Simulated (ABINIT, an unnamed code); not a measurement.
**BaZrO3 (Pm-3m): response to strain, field and displacements**

Aim: elastic and dielectric response of BaZrO3 (Pm-3m).

Program: ABINIT 10.8.3. Level of theory: DFT LDA, scalar-relativistic, plane waves, PseudoDojo norm-conserving pseudopotentials. Results are calculated unless marked as measured.

**What experiment says.**

“Excitation-Dependent Photoluminescence of BaZrO3:Eu3+ Crystals” (2022, pmc:9457899) reports for BaZrO3, cubic perovskite, by XRD Rietveld refinement (undoped submicron crystals from molten salt synthesis): lattice constant a (a, undoped) 4.1947 ± 0.0002 Å [submicron molten-salt powder; measurement temperature not stated].

“Broadband dielectric spectroscopy of Ba(Zr,Ti)O3: dynamics of relaxors and diffuse ferroelectrics” (2013, arxiv:1312.3131) quotes from earlier work for BaZrO3, cubic perovskite (ceramic, earlier study, 10 K): static dielectric constant (static permittivity) about 40 [polycrystalline ceramic; value quoted from the authors' earlier paper].

**1. Starting point**

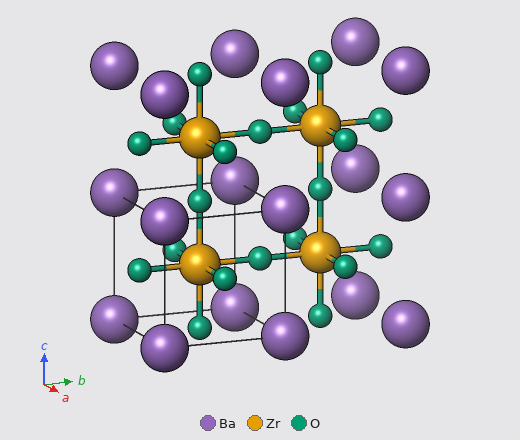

Start, viewed slightly off an axis; barium purple, zirconium orange, oxygen teal. 1×2×2 cells are drawn. Some periodic images of atoms are drawn too.

**2. A probe with smearing**

A first run with smearing and empty bands tells whether the crystal has a gap, which decides between fixed occupations and smearing later on.

Contents of probe.abi:

```
# ground state
tolvrs 1.0d-08
prtden 1
prtwf 1

# basis, mesh and filling
ecut 44.0
ecutsm 3.0
ngkpt 4 4 4
nshiftk 1
shiftk 0.0 0.0 0.0
istwfk *1
occopt 7
tsmear 0.005
nband 29
nstep 100
diemac 9.0
prtebands 0
prtgsr 0
useylm 1

# cell and atoms
acell 7.920484695 7.920484695 7.920484695
rprim 
    1.0 0.0 0.0
    0.0 1.0 0.0
    0.0 0.0 1.0
ntypat 3
znucl 56 40 8
natom 5
typat 1 2 3 3 3
xred 
    0.0 0.0 0.0
    0.5 0.5 0.5
    0.0 0.5 0.5
    0.5 0.0 0.5
    0.5 0.5 0.0
pp_dirpath "./pseudo"
pseudos "Ba.upf, Zr.upf, O.upf"
```

Started as:

```console
OMP_NUM_THREADS=1 mpirun -n 10 abinit probe.abi > probe.log
```

Numbers of over 12 decimals in the logs are rounded to 6 here.

probe.abo, the main output file:

```text
[banners, grids, parts of the stress and lines that vanish by symmetry left out]
- input  file    -> probe.abi
- output file    -> probe.abo
- root for input  files -> probei
[...]
Symmetries : space group Pm -3 m (#221); Bravais cP (primitive cubic)
[...]
mpw =        6968          nfft =      110592          nkpt =          10
[...]
== DATASET  1 ==================================================================
[...]
cutoff_energies: {ecut:  44.0, pawecutdg:  -1.0, }
[...]
ETOT  1  -128.26029347959    -1.283E+02 9.138E-02 1.706E+03
 ETOT  2  -127.14370877717     1.117E+00 3.941E-02 5.226E+03
 ETOT  3  -128.73582948656    -1.592E+00 1.219E-02 1.076E+02
 ETOT  4  -128.75876348007    -2.293E-02 1.085E-02 1.823E+01
 ETOT  5  -128.76158969171    -2.826E-03 4.096E-03 2.498E+00
[...]
ETOT  9  -128.76227638118    -1.140E-08 7.452E-04 4.880E-07
 ETOT 10  -128.76227638131    -1.272E-10 1.859E-04 9.542E-09
 At SCF step   10       vres2   =  9.54E-09 < tolvrs=  1.00E-08 =>converged.
[...]
sigma(1 1)=  1.65873899E-04  sigma(3 2)=  0.00000000E+00
  sigma(2 2)=  1.65873899E-04  sigma(3 1)=  0.00000000E+00
  sigma(3 3)=  1.65873899E-04  sigma(2 1)=  0.00000000E+00
[...]
convergence: {deltae: -1.272E-10, res2:  9.542E-09, residm:  1.859E-04, diffor: null, }
etotal    :  -1.28762276E+02
[...]
sigma(1 1)=  1.65873899E-04  sigma(3 2)=  0.00000000E+00
  sigma(2 2)=  1.65873899E-04  sigma(3 1)=  0.00000000E+00
  sigma(3 3)=  1.65873899E-04  sigma(2 1)=  0.00000000E+00
[...]
- sigma(1 1)=  4.88017858E+00  sigma(3 2)=  0.00000000E+00
- sigma(2 2)=  4.88017858E+00  sigma(3 1)=  0.00000000E+00
- sigma(3 3)=  4.88017858E+00  sigma(2 1)=  0.00000000E+00
[...]
fcart     -0.0000000000E+00 -0.0000000000E+00 -0.0000000000E+00
           strten      1.6587389851E-04  1.6587389851E-04  1.6587389851E-04
================================================================================

[key lines of the parts left out:]
pressure_GPa:  -4.8802E+00
```

Run time: 11 s. Hardware: 10 MPI ranks of Arm Neoverse V1, shared host; 1.7 min of CPU time.

Read from the output:

```
volume per atom   : 14.73 Å³
pressure          : -4.880 GPa
gap on the k-mesh : 3.104 eV
```

A gap of 3.1 eV opens on this mesh, so the crystal is taken as an insulator.

**3. Relaxation**

The harmonic expansion needs vanishing forces, and a free crystal bears no stress, so cell and atoms are brought to rest. Stress is more sensitive to the basis than forces are: the last 3 Ha under the cutoff are smoothed with ecutsm.

Contents of relax.abi:

```
# relaxation
ionmov 2
optcell 2
dilatmx 1.08
ntime 40
tolmxf 1.0d-05
tolvrs 1.0d-14
prtwf 0
prtden 0
chksymtnons 0

# basis, mesh and filling
ecut 44.0
ecutsm 3.0
ngkpt 6 6 6
nshiftk 1
shiftk 0.0 0.0 0.0
istwfk *1
occopt 1
nband 20
nstep 100
diemac 9.0
prtebands 0
prtgsr 0
useylm 1

# cell and atoms
acell 7.920484695 7.920484695 7.920484695
rprim 
    1.0 0.0 0.0
    0.0 1.0 0.0
    0.0 0.0 1.0
ntypat 3
znucl 56 40 8
natom 5
typat 1 2 3 3 3
xred 
    0.0 0.0 0.0
    0.5 0.5 0.5
    0.0 0.5 0.5
    0.5 0.0 0.5
    0.5 0.5 0.0
pp_dirpath "./pseudo"
pseudos "Ba.upf, Zr.upf, O.upf"
```

Started as:

```console
OMP_NUM_THREADS=1 mpirun -n 16 abinit relax.abi > relax.log
```

relax.abo, the main output file:

```text
[banners, grids, parts of the stress and lines that vanish by symmetry left out]
- input  file    -> relax.abi
- output file    -> relax.abo
- root for input  files -> relaxi
[...]
Symmetries : space group Pm -3 m (#221); Bravais cP (primitive cubic)
[...]
mpw =        8746          nfft =      157464          nkpt =          20
[...]
== DATASET  1 ==================================================================
[...]
-    --> not optimal distribution: autoparal keyword recommended in input file <--
[...]
cutoff_energies: {ecut:  44.0, pawecutdg:  -1.0, }
[...]
ETOT  1  -128.32089738450    -1.283E+02 2.104E-01 1.289E+03
 ETOT  2  -128.45278006115    -1.319E-01 4.065E-03 1.359E+03
 ETOT  3  -128.72819183551    -2.754E-01 2.603E-03 1.914E+02
 ETOT  4  -128.76013497407    -3.194E-02 3.091E-04 1.518E+01
 ETOT  5  -128.76166512530    -1.530E-03 3.342E-05 5.691E+00
[...]
At SCF step   19       vres2   =  8.57E-15 < tolvrs=  1.00E-14 =>converged.
[...]
sigma(1 1)=  1.66737847E-04  sigma(3 2)=  0.00000000E+00
  sigma(2 2)=  1.66737847E-04  sigma(3 1)=  0.00000000E+00
  sigma(3 3)=  1.66737847E-04  sigma(2 1)=  0.00000000E+00
[...]
convergence: {deltae: -1.000E-11, res2:  8.574E-15, residm:  4.092E-19, diffor: null, }
etotal    :  -1.28762645E+02
[...]
ETOT  1  -128.75568709730    -1.288E+02 1.244E-04 9.035E+01
[...]
At SCF step   15       vres2   =  2.91E-16 < tolvrs=  1.00E-14 =>converged.
[...]
sigma(1 1)=  8.58003984E-05  sigma(3 2)=  0.00000000E+00
  sigma(2 2)=  8.58003984E-05  sigma(3 1)=  0.00000000E+00
  sigma(3 3)=  8.58003984E-05  sigma(2 1)=  0.00000000E+00
[...]
convergence: {deltae: -3.695E-13, res2:  2.907E-16, residm:  2.796E-19, diffor: null, }
etotal    :  -1.28763587E+02
[...]
ETOT  1  -128.75559960850    -1.288E+02 1.059E-03 9.654E+01
[...]
At SCF step   13       vres2   =  7.02E-15 < tolvrs=  1.00E-14 =>converged.
[...]
sigma(1 1)= -3.77109397E-06  sigma(3 2)=  0.00000000E+00
  sigma(2 2)= -3.77109397E-06  sigma(3 1)=  0.00000000E+00
  sigma(3 3)= -3.77109397E-06  sigma(2 1)=  0.00000000E+00
[...]
convergence: {deltae: -3.979E-12, res2:  7.019E-15, residm:  9.671E-18, diffor: null, }
etotal    :  -1.28763901E+02
[...]
ETOT  1  -128.76388614029    -1.288E+02 5.025E-10 1.764E-01
[...]
ETOT 12  -128.76390151985     4.604E-12 2.580E-18 1.682E-14
 ETOT 13  -128.76390151986    -9.067E-12 9.938E-20 3.360E-16
 At SCF step   13       vres2   =  3.36E-16 < tolvrs=  1.00E-14 =>converged.
[...]
sigma(1 1)=  7.78086568E-08  sigma(3 2)=  0.00000000E+00
  sigma(2 2)=  7.78086568E-08  sigma(3 1)=  0.00000000E+00
  sigma(3 3)=  7.78086568E-08  sigma(2 1)=  0.00000000E+00
[...]
convergence: {deltae: -9.067E-12, res2:  3.360E-16, residm:  9.938E-20, diffor: null, }
etotal    :  -1.28763902E+02
[...]
At Broyd/MD step   4, gradients are converged :
[...]
sigma(1 1)=  7.78086568E-08  sigma(3 2)=  0.00000000E+00
  sigma(2 2)=  7.78086568E-08  sigma(3 1)=  0.00000000E+00
  sigma(3 3)=  7.78086568E-08  sigma(2 1)=  0.00000000E+00
[...]
- sigma(1 1)=  2.28920972E-03  sigma(3 2)=  0.00000000E+00
- sigma(2 2)=  2.28920972E-03  sigma(3 1)=  0.00000000E+00
- sigma(3 3)=  2.28920972E-03  sigma(2 1)=  0.00000000E+00
[...]
fcart     -0.0000000000E+00 -0.0000000000E+00 -0.0000000000E+00
           strten      7.7808656780E-08  7.7808656780E-08  7.7808656788E-08
================================================================================

[key lines of the parts left out:]
pressure_GPa:  -2.2892E-03
Total energy (etotal) [Ha]= -1.28763901519860E+02
```

It took 80 s on 16 MPI ranks; 21 min of CPU time.

Step by step:

```tsv
step	energy less that of the first step (eV)	largest force (eV/Å)	volume (Å³)
1	0.0000	0.0000	73.63
2	-0.0256	0.0000	72.53
3	-0.0342	0.0000	71.41
4	-0.0342	0.0000	71.46
```

```tsv
conventional cell, symmetrised	before	after	change
a (Å)	4.191	4.150	-1.0 %
b (Å)	4.191	4.150	-1.0 %
c (Å)	4.191	4.150	-1.0 %
volume (Å³/atom)	14.73	14.29	-2.9 %
```

Final coordinates:

```xyz
5
Lattice="4.1497 0.0000 0.0000 0.0000 4.1497 0.0000 0.0000 0.0000 4.1497" Properties=species:S:1:pos:R:3 pbc="T T T"
Ba    0.0000    0.0000    0.0000
Zr    2.0749    2.0749    2.0749
O     0.0000    2.0749    2.0749
O     2.0749    0.0000    2.0749
O     2.0749    2.0749    0.0000
```

Read from the output:

```yaml
volume_per_atom: 14.29 Å³
pressure: -0.002289 GPa
```

The volume changes by -2.9 % in this run and stands -2.9 % from the first cell.

**4. Ground state**

First-order wavefunctions inherit every error of the ground state, hence the very tight tolvrs. The mesh is shifted off Γ, since shifted meshes converge sums over the zone faster. ecutsm smooths the kinetic energy at the cutoff, which the strain response needs since the basis changes with the cell.

Contents of gs.abi:

```
# ground state
tolvrs 1.0d-16
prtden 1
prtwf 1

# basis, mesh and filling
ecut 44.0
ecutsm 3.0
ngkpt 6 6 6
nshiftk 1
shiftk 0.5 0.5 0.5
istwfk *1
occopt 1
nband 20
nstep 100
diemac 9.0
prtebands 0
prtgsr 0
useylm 1

# cell and atoms
acell 7.841826724 7.841826724 7.841826724
rprim 
    1.0 0.0 0.0
    0.0 1.0 0.0
    0.0 0.0 1.0
ntypat 3
znucl 56 40 8
natom 5
typat 1 2 3 3 3
xred 
    0.0 0.0 0.0
    0.5 0.5 0.5
    0.0 0.5 0.5
    0.5 0.0 0.5
    0.5 0.5 0.0
pp_dirpath "./pseudo"
pseudos "Ba.upf, Zr.upf, O.upf"
```

Started as:

```console
OMP_NUM_THREADS=1 mpirun -n 16 abinit gs.abi > gs.log
```

gs.abo, the main output file:

```text
[banners, grids, parts of the stress and lines that vanish by symmetry left out]
- input  file    -> gs.abi
- output file    -> gs.abo
- root for input  files -> gsi
[...]
Symmetries : space group Pm -3 m (#221); Bravais cP (primitive cubic)
[...]
mpw =        6760          nfft =      110592          nkpt =          10
[...]
== DATASET  1 ==================================================================
[...]
-    --> not optimal distribution: autoparal keyword recommended in input file <--
[...]
cutoff_energies: {ecut:  44.0, pawecutdg:  -1.0, }
[...]
ETOT  1  -128.28565028096    -1.283E+02 1.915E-01 7.730E+02
 ETOT  2  -128.56833357595    -2.827E-01 3.610E-03 6.030E+02
 ETOT  3  -128.73090787628    -1.626E-01 2.116E-03 1.335E+02
 ETOT  4  -128.74983710026    -1.893E-02 4.606E-04 5.924E+01
 ETOT  5  -128.76355428494    -1.372E-02 9.845E-05 1.561E+00
[...]
ETOT 18  -128.76392320674    -5.002E-12 4.136E-19 1.143E-15
 ETOT 19  -128.76392320674    -1.933E-12 3.111E-20 1.184E-17
 At SCF step   19       vres2   =  1.18E-17 < tolvrs=  1.00E-16 =>converged.
[...]
sigma(1 1)=  1.28342547E-07  sigma(3 2)=  0.00000000E+00
  sigma(2 2)=  1.28342547E-07  sigma(3 1)=  0.00000000E+00
  sigma(3 3)=  1.28342547E-07  sigma(2 1)=  0.00000000E+00
[...]
convergence: {deltae: -1.933E-12, res2:  1.184E-17, residm:  3.111E-20, diffor: null, }
etotal    :  -1.28763923E+02
[...]
sigma(1 1)=  1.28342547E-07  sigma(3 2)=  0.00000000E+00
  sigma(2 2)=  1.28342547E-07  sigma(3 1)=  0.00000000E+00
  sigma(3 3)=  1.28342547E-07  sigma(2 1)=  0.00000000E+00
[...]
- sigma(1 1)=  3.77596810E-03  sigma(3 2)=  0.00000000E+00
- sigma(2 2)=  3.77596810E-03  sigma(3 1)=  0.00000000E+00
- sigma(3 3)=  3.77596810E-03  sigma(2 1)=  0.00000000E+00
[...]
fcart     -0.0000000000E+00 -0.0000000000E+00 -0.0000000000E+00
           strten      1.2834254700E-07  1.2834254698E-07  1.2834254698E-07
================================================================================

[key lines of the parts left out:]
pressure_GPa:  -3.7760E-03
```

It took 12 s on 16 MPI ranks.

Read from the output:

| Property | Result |
| --- | --- |
| pressure | -0.003776 GPa |

The cell stands at -0.0038 GPa, close enough for phonons.

**5. The gap at rest**

Empty bands on the ground state's density check that the gap assumed so far is there in this cell.

Contents of gap.abi:

```
# empty bands on the ground state's density
iscf -2
getden_filepath "gso_DEN"
tolwfr 1.0d-12
nbdbuf 2
prtwf 0

# basis, mesh and filling
ecut 44.0
ecutsm 3.0
ngkpt 6 6 6
nshiftk 1
shiftk 0.0 0.0 0.0
istwfk *1
occopt 1
nband 24
nstep 100
diemac 9.0
prtebands 0
prtgsr 0
useylm 1

# cell and atoms
acell 7.841826724 7.841826724 7.841826724
rprim 
    1.0 0.0 0.0
    0.0 1.0 0.0
    0.0 0.0 1.0
ntypat 3
znucl 56 40 8
natom 5
typat 1 2 3 3 3
xred 
    0.0 0.0 0.0
    0.5 0.5 0.5
    0.0 0.5 0.5
    0.5 0.0 0.5
    0.5 0.5 0.0
pp_dirpath "./pseudo"
pseudos "Ba.upf, Zr.upf, O.upf"
```

Started as:

```console
OMP_NUM_THREADS=1 mpirun -n 16 abinit gap.abi > gap.log
```

gap.abo, the main output file:

```text
[banners, grids, parts of the stress and lines that vanish by symmetry left out]
- input  file    -> gap.abi
- output file    -> gap.abo
- root for input  files -> gapi
[...]
Symmetries : space group Pm -3 m (#221); Bravais cP (primitive cubic)
[...]
mpw =        6776          nfft =      110592          nkpt =          20
[...]
== DATASET  1 ==================================================================
[...]
-    --> not optimal distribution: autoparal keyword recommended in input file <--
[...]
cutoff_energies: {ecut:  44.0, pawecutdg:  -1.0, }
[...]
-outvars: echo values of variables after computation
            acell      7.8418267240E+00  7.8418267240E+00  7.8418267240E+00 Bohr
================================================================================
```

It took 13 s on 16 MPI ranks.

Read from the output:

```yaml
gap_on_the_k_mesh: 3.173 eV
```

In this cell the gap on the mesh is 3.2 eV, indirect (smallest direct 3.3 eV), so fixed occupations hold.

(Part 1 of 4 ends here.)

[Host names and launcher messages were left out of these logs when they were recorded.]

[Logs are printed without paths, hosts, clocks, repeated set-up lines and the standing remarks that a program may print on its own settings, such as how far it seeks lower states.]

[Hosts, paths, dates, database ids (printed as entryN), source tags and the programs' standing remarks are cut or masked in the printed files.]
